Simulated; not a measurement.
# Geometry relaxation of EuAgGe (part 1 of 3)

The run: geometry relaxation of EuAgGe (C2/m, 6 atoms in the cell). Method and program: DFT PBEsol, scalar-relativistic, plane waves, PAW, spin-polarised.

The structure derives from a Materials Project entry. Figures and captions count atoms from 1; the log counts them from 0 in places.

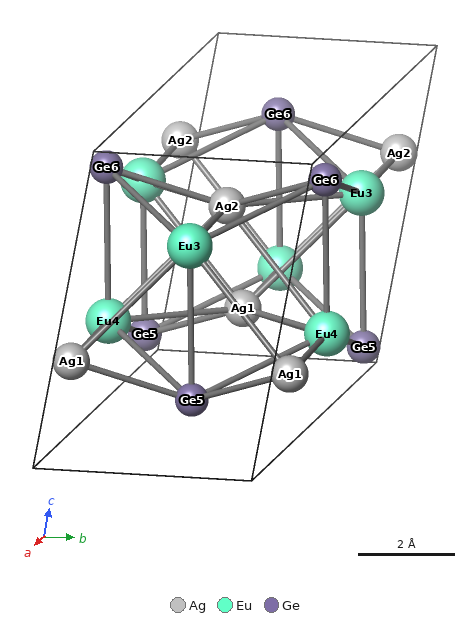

*The starting structure (ball-and-stick view of the cell 2 times as large as that of the calculation, set on its symmetry axes, seen slightly off an axis; atoms are numbered from 1 in the order of the input). An atom can appear more than once, as a periodic image.*

Key numbers

```csv
quantity,value
outcome,converged
space group (tolerance 0.01 Å),C2/m (12)
electrons treated,100
free energy,−40883.5201 eV
Fermi energy,13.607 eV
gap on the k-point mesh,none (metallic)
net moment of the cell,13.66 μB
integrated absolute moment,13.82 μB
pressure,0.00 GPa
final volume,130.68 Å³
largest force (length of the vector) at the end,0.001 eV/Å
final cell,"a = 5.770 Å, b = 5.770 Å, c = 7.406 Å, α = 128.90°, β = 128.90°, γ = 46.58°"
hardware,"8 threads of Arm Neoverse V2, 24 GiB of memory available, shared host"
wall time,3.4 min (CPU time 26 min)
peak memory,1.9 GiB
```

Notes

The electronic state found may not be the lowest one.

Input
```yaml
crystal:
  lattice:
    - [5.43697744, -2.34927514, 0.0]
    - [5.43697744, 2.34927514, 0.0]
    - [-5.2744021, 0.0, 5.56365792]
  atoms:
    - { symbol: Ag, position: [0.826341, 0.826341, 0.272825] }
    - { symbol: Ag, position: [0.173659, 0.173659, 0.727175] }
    - { symbol: Eu, position: [0.462146, 0.462146, 0.707793], spin: 7.39 }
    - { symbol: Eu, position: [0.537854, 0.537854, 0.292207], spin: 7.39 }
    - { symbol: Ge, position: [0.155176, 0.155176, 0.10727] }
    - { symbol: Ge, position: [0.844824, 0.844824, 0.89273] }
basis:
  ecutwfc: 420
kpoints:
  mp_grid: { grid: [8, 8, 6] }
hamiltonian:
  xc: pbesol
scf:
  occupations: { method: gaussian, width: 0.05 }
  lower_state_search: "off"
output:
  forces: true
  stress: true
  eigenvalues: true
  populations: true
  hubbard: { sites: [{ species: Eu, l: f }] }
magnetization:
  spin_polarized: true
relax:
  adjacent_minimum: "off"
  f_tol: 0.005
  max_steps: 80
  cell: { stress_tol: 0.05 }
```

Launch command:
```bash
dft run input.yaml --threads 8 --pin off --max-ram 14336MiB --backend cpu --events-out ev --progress --plain --runs-dir out
```

Output
```
Eu: projections on atomic orbitals take those of the free atom [Kr 4d10] 4f7 5s2 5p6 5d0 6s2, of charge +0.00 (hamiltonian.pseudopotentials.projection_atoms); the dataset's partial waves leave at most 1.0e-3 of an orbital's norm unspanned inside its sphere
Engine: dft, aarch64-unknown-linux-gnu
Pseudopotentials: kind: paw
Pseudopotential: Ag, paw, valence charge 19, recommended cutoff 420 eV (normal), Ag.paw
Pseudopotential: Eu, paw, valence charge 17, recommended cutoff 420 eV (normal), Eu.paw
Pseudopotential: Ge, paw, valence charge 14, recommended cutoff 420 eV (normal), Ge.paw
Functional definition: PBEsol
  exchange = pbesol_x
  correlation = pbesol_c
Crystal: 6 atoms, lattice volume = 142.129 Å³
Basis set: ecut = 420 eV, 2743 PW (Γ), exchange–correlation on 80×80×108 points (8 copies of the dense FFT grid, shifted against one another)
Bands: 69, of which v1, the nominal top of the filled ones, is band 50 counted from 1 (49 counted from 0)
Symmetry: 4 space group operations
Space group: C2/m (ITA 12), of the structure as read, at distance tolerance 5.2e-5 Å
Magnetic group: BNS 12.58 (UNI 65), of the structure as read, at distance tolerance 5.2e-5 Å
k-points: 114 of 384
Non-local potential: Ag, projectors of the file, l = 0: 3, l = 1: 2, l = 2: 2, l = 3: 1
Non-local potential: Eu, projectors of the file, l = 0: 3, l = 1: 2, l = 2: 2, l = 3: 3
Non-local potential: Ge, projectors of the file, l = 0: 2, l = 1: 2, l = 2: 3, l = 3: 1
PAW form: soft (Blöchl's): semilocal exchange-correlation on the pseudo side does not see the compensation charge
PAW frozen core: Ag, regenerated for the run's functional, and the local potential with it (the file was generated under x = pbe(κ = 0.804, μ = 0.2195149727645171), c = pbe(β = 0.06672455060314922))
PAW frozen core: Eu, regenerated for the run's functional, and the local potential with it (the file was generated under x = pbe(κ = 0.804, μ = 0.2195149727645171), c = pbe(β = 0.06672455060314922))
PAW frozen core: Ge, regenerated for the run's functional, and the local potential with it (the file was generated under x = pbe(κ = 0.804, μ = 0.2195149727645171), c = pbe(β = 0.06672455060314922))
PAW one-centre angular grid: Ag, 590 points (default); XC on 64 Gauss nodes
PAW one-centre angular grid: Eu, 590 points (default); XC on 64 Gauss nodes
PAW one-centre angular grid: Ge, 590 points (default); XC on 64 Gauss nodes
Initial density: superposition of atomic densities (chi_scale 0.1, normalization cell)
Starting moments: Σ|m| = 14.78 μB on 2 of 6 sites
Initial wavefunctions: pseudopotential atomic-orbital guess
Functional: x = pbesol(κ = 0.804, μ = 0.12345679012345678), c = pbesol(β = 0.046)
SCF iter   1: F=—  HF=-40881.580950 eV  |F-HF|=—  |Δ(HF+E_count)|=         —  Δρ=2.38e-1 (↑2.38e-1 ↓1.77e-1)  dr2=1.87e1  dr2_m=5.38e1  M=15.041 μB ∫|m|=15.339 μB  β_m=1.00  ethr=3.10e-3  ⟨swp⟩=5.8  Hψ=50111  notcnv=0  defer=23
preconditioner: auto → Kerker (q_TF=auto, 2.573 Å⁻¹)  [metal: Δε(μ)=0.004 eV  Ē_g=13.209 eV  σ=0.050 eV  W_gap=0.05  n_scr=42 (ndim 8)  ℏωp=27.9 eV  f_vac=0.000  D(μ)=3.90/eV (n_scr^D=20)]
spin=Collinear: Kerker preconditioning applied to the charge; magnetization (m = ρ↑ − ρ↓) channel mixes plain (no charge-response kernel on spin).
SCF iter   2: F=—  HF=-40867.920170 eV  |F-HF|=—  |Δ(HF+E_count)|=    1.37e1  Δρ=3.38e-2 (↑3.38e-2 ↓2.29e-2)  dr2=2.23e0  dr2_m=7.48e-1  M=14.279 μB ∫|m|=14.499 μB  β_m=1.00  ethr=3.10e-3  ⟨swp⟩=3.5  Hψ=39205  notcnv=0  defer=1212
SCF iter   3: F=—  HF=-40872.842041 eV  |F-HF|=—  |Δ(HF+E_count)|=    4.92e0  Δρ=8.30e-3 (↑8.30e-3 ↓7.81e-3)  dr2=4.07e-1  dr2_m=1.25e-2  M=13.928 μB ∫|m|=14.109 μB  β_m=0.30  ethr=2.23e-3  ⟨swp⟩=2.2  Hψ=25382  notcnv=0  defer=1259
SCF iter   4: F=—  HF=-40878.313361 eV  |F-HF|=—  |Δ(HF+E_count)|=    5.47e0  Δρ=8.70e-3 (↑8.70e-3 ↓6.32e-3)  dr2=2.43e-1  dr2_m=1.43e-2  M=14.012 μB ∫|m|=14.162 μB  β_m=1.00  ethr=4.07e-4  ⟨swp⟩=3.1  Hψ=29768  notcnv=0  defer=1259
SCF iter   5: F=—  HF=-40881.314595 eV  |F-HF|=—  |Δ(HF+E_count)|=    3.00e0  Δρ=1.14e-2 (↑1.14e-2 ↓4.40e-3)  dr2=1.61e-1  dr2_m=6.64e-2  M=13.648 μB ∫|m|=13.812 μB  β_m=0.30  ethr=2.43e-4  ⟨swp⟩=3.0  Hψ=33141  notcnv=0  defer=1268
SCF iter   6: F=—  HF=-40882.359493 eV  |F-HF|=—  |Δ(HF+E_count)|=    1.04e0  Δρ=4.61e-3 (↑4.61e-3 ↓3.02e-3)  dr2=2.34e-2  dr2_m=1.59e-2  M=13.736 μB ∫|m|=13.882 μB  β_m=1.00  ethr=1.61e-4  ⟨swp⟩=2.6  Hψ=28281  notcnv=0  defer=1268
SCF iter   7: F=—  HF=-40882.953332 eV  |F-HF|=—  |Δ(HF+E_count)|=   5.94e-1  Δρ=9.50e-3 (↑9.50e-3 ↓1.23e-3)  dr2=1.48e-1  dr2_m=2.79e-2  M=13.583 μB ∫|m|=13.753 μB  β_m=0.30  ethr=2.34e-5  ⟨swp⟩=2.9  Hψ=29105  notcnv=0  defer=1265
SCF iter   8: F=—  HF=-40883.152009 eV  |F-HF|=—  |Δ(HF+E_count)|=   1.99e-1  Δρ=8.87e-3 (↑8.87e-3 ↓1.02e-3)  dr2=1.00e-1  dr2_m=2.65e-2  M=13.881 μB ∫|m|=14.010 μB  β_m=1.00  ethr=2.34e-5  ⟨swp⟩=2.8  Hψ=29031  notcnv=0  defer=1264
SCF iter   9: F=—  HF=-40883.249289 eV  |F-HF|=—  |Δ(HF+E_count)|=   9.73e-2  Δρ=1.12e-3 (↑1.12e-3 ↓9.27e-4)  dr2=4.98e-4  dr2_m=1.21e-3  M=13.765 μB ∫|m|=13.899 μB  β_m=0.30  ethr=2.34e-5  ⟨swp⟩=2.8  Hψ=30788  notcnv=0  defer=1265
SCF iter  10: F=—  HF=-40883.295641 eV  |F-HF|=—  |Δ(HF+E_count)|=   4.64e-2  Δρ=1.11e-3 (↑1.11e-3 ↓7.55e-4)  dr2=2.63e-3  dr2_m=5.15e-4  M=13.790 μB ∫|m|=13.921 μB  β_m=1.00  ethr=4.98e-7  ⟨swp⟩=2.2  Hψ=27284  notcnv=0  defer=1259
SCF iter  11: F=—  HF=-40883.320489 eV  |F-HF|=—  |Δ(HF+E_count)|=   2.48e-2  Δρ=1.61e-3 (↑1.61e-3 ↓2.41e-4)  dr2=2.58e-3  dr2_m=1.05e-3  M=13.751 μB ∫|m|=13.886 μB  β_m=0.30  ethr=4.98e-7  ⟨swp⟩=2.6  Hψ=27413  notcnv=0  defer=1259
SCF iter  12: F=—  HF=-40883.331392 eV  |F-HF|=—  |Δ(HF+E_count)|=   1.09e-2  Δρ=4.41e-4 (↑4.41e-4 ↓1.68e-4)  dr2=4.47e-4  dr2_m=6.11e-5  M=13.780 μB ∫|m|=13.912 μB  β_m=1.00  ethr=4.98e-7  ⟨swp⟩=2.0  Hψ=26192  notcnv=0  defer=1260
SCF iter  13: F=—  HF=-40883.337303 eV  |F-HF|=—  |Δ(HF+E_count)|=   5.91e-3  Δρ=1.15e-4 (↑1.15e-4 ↓1.15e-4)  dr2=8.46e-5  dr2_m=4.65e-6  M=13.776 μB ∫|m|=13.908 μB  β_m=1.00  ethr=4.47e-7  ⟨swp⟩=2.0  Hψ=22273  notcnv=0  defer=1261
SCF iter  14: F=—  HF=-40883.340372 eV  |F-HF|=—  |Δ(HF+E_count)|=   3.07e-3  Δρ=1.18e-3 (↑1.18e-3 ↓1.01e-4)  dr2=1.83e-3  dr2_m=4.82e-4  M=13.752 μB ∫|m|=13.887 μB  β_m=0.30  ethr=8.46e-8  ⟨swp⟩=2.0  Hψ=26992  notcnv=0  defer=1261
SCF iter  15: F=—  HF=-40883.341513 eV  |F-HF|=—  |Δ(HF+E_count)|=   1.14e-3  Δρ=1.98e-4 (↑1.98e-4 ↓7.94e-5)  dr2=9.80e-5  dr2_m=7.00e-6  M=13.765 μB ∫|m|=13.899 μB  β_m=0.30  ethr=8.46e-8  ⟨swp⟩=2.0  Hψ=24101  notcnv=0  defer=1261
Mixer restart at iter 15: flushing history
spin-set hold released at iteration 15 (site moments' squared step at or under half its running peak, from the soft ceiling on): the magnetisation degrees of freedom join the quasi-Newton model from the next iteration; the mixer history was flushed
SCF iter  16: F=—  HF=-40883.342185 eV  |F-HF|=—  |Δ(HF+E_count)|=   6.72e-4  Δρ=3.44e-4 (↑3.44e-4 ↓5.96e-5)  dr2=1.31e-4  dr2_m=4.78e-5  M=13.774 μB ∫|m|=13.907 μB  β_m=0.65  ethr=8.46e-8  ⟨swp⟩=2.0  Hψ=22127  notcnv=0  defer=1261
SCF iter  17: F=—  HF=-40883.342900 eV  |F-HF|=—  |Δ(HF+E_count)|=   7.15e-4  Δρ=1.17e-3 (↑1.17e-3 ↓9.08e-5)  dr2=1.85e-3  dr2_m=4.68e-4  M=13.751 μB ∫|m|=13.886 μB  β_m=0.53  ethr=8.46e-8  ⟨swp⟩=2.0  Hψ=26326  notcnv=0  defer=1261
SCF iter  18: F=—  HF=-40883.342851 eV  |F-HF|=—  |Δ(HF+E_count)|=   4.93e-5  Δρ=1.00e-4 (↑1.00e-4 ↓3.09e-5)  dr2=7.93e-6  dr2_m=5.40e-6  M=13.768 μB ∫|m|=13.901 μB  β_m=0.77  ethr=8.46e-8  ⟨swp⟩=2.0  Hψ=21463  notcnv=0  defer=1261
SCF iter  19: F=—  HF=-40883.342851 eV  |F-HF|=—  |Δ(HF+E_count)|=   1.91e-7  Δρ=5.24e-5 (↑5.24e-5 ↓7.78e-6)  dr2=3.09e-6  dr2_m=1.12e-6  M=13.769 μB ∫|m|=13.901 μB  β_m=0.88  ethr=7.93e-9  ⟨swp⟩=1.2  Hψ=14618  notcnv=0  defer=1261
iter 20 did not close the SCF: its close was put off until two iterations running show no level that it waits for move by more than its bar (scf_convergence_deferred on its scf_iter line)
SCF iter  20: F=-40883.342851 eV  HF=-40883.342851 eV  |F-HF|=5.61e-8  |Δ(HF+E_count)|=   2.08e-7  Δρ=5.86e-6 (↑5.86e-6 ↓7.91e-7)  dr2=5.66e-8  dr2_m=9.96e-9  M=13.769 μB ∫|m|=13.902 μB  β_m=0.94  ethr=1.00e-10  ⟨swp⟩=11.8  Hψ=81683  notcnv=0
iter 21 did not close the SCF: its close was put off until two iterations running show no level that it waits for move by more than its bar (scf_convergence_deferred on its scf_iter line)
SCF iter  21: F=-40883.342851 eV  HF=-40883.342851 eV  |F-HF|=1.11e-8  |Δ(HF+E_count)|=   2.67e-9  Δρ=2.33e-6 (↑2.33e-6 ↓4.14e-7)  dr2=9.40e-9  dr2_m=1.61e-9  M=13.769 μB ∫|m|=13.902 μB  β_m=0.77  ethr=5.66e-11  ⟨swp⟩=2.0  Hψ=39311  notcnv=0
SCF iter  22: F=-40883.342851 eV  HF=-40883.342851 eV  |F-HF|=1.31e-10  |Δ(HF+E_count)|=   1.08e-9  Δρ=1.78e-7 (↑1.78e-7 ↓1.54e-7)  dr2=2.44e-10  dr2_m=8.99e-12  M=13.769 μB ∫|m|=13.902 μB  ethr=9.40e-12  ⟨swp⟩=1.6  Hψ=35885  notcnv=0
SCF 1 converged in 22 iterations: F = -40883.342851 eV  dr2 = 2.44e-10
  greatest PAW one-centre occupation: 1.001 electrons in one spin orbital (limit 2), on the Ag atom at site 1 (counted from 0), in its partial waves of l = 0
relax step   1: F+E_penalty+E_count = -40883.34285098 eV  Δ(F+E_penalty+E_count) = +0.000e0 eV  max|allowed force component| = 1.193e-1 eV/Å  Δτ_max = 0.0000 Å  P = -4.563 GPa  Ω = 142.129 Å³  (22 SCF iters, dr2 threshold 1.00e-7 eV, accepted)
Crystal: 6 atoms, lattice volume = 127.506 Å³
Basis set: ecut = 420 eV, 2509 PW (Γ), exchange–correlation on 80×80×108 points (8 copies of the dense FFT grid, shifted against one another)
Initial density: handed on by an earlier stage of this run
Starting moments: Σ|m| = 14.78 μB on 2 of 6 sites; this step starts from the density that it was given
Initial wavefunctions: those handed on with the density
iter 1 solved again at ethr=4.13e-4 eV; its pass at ethr=3.10e-3 eV (dr2=4.13e-1 eV) is discarded
```
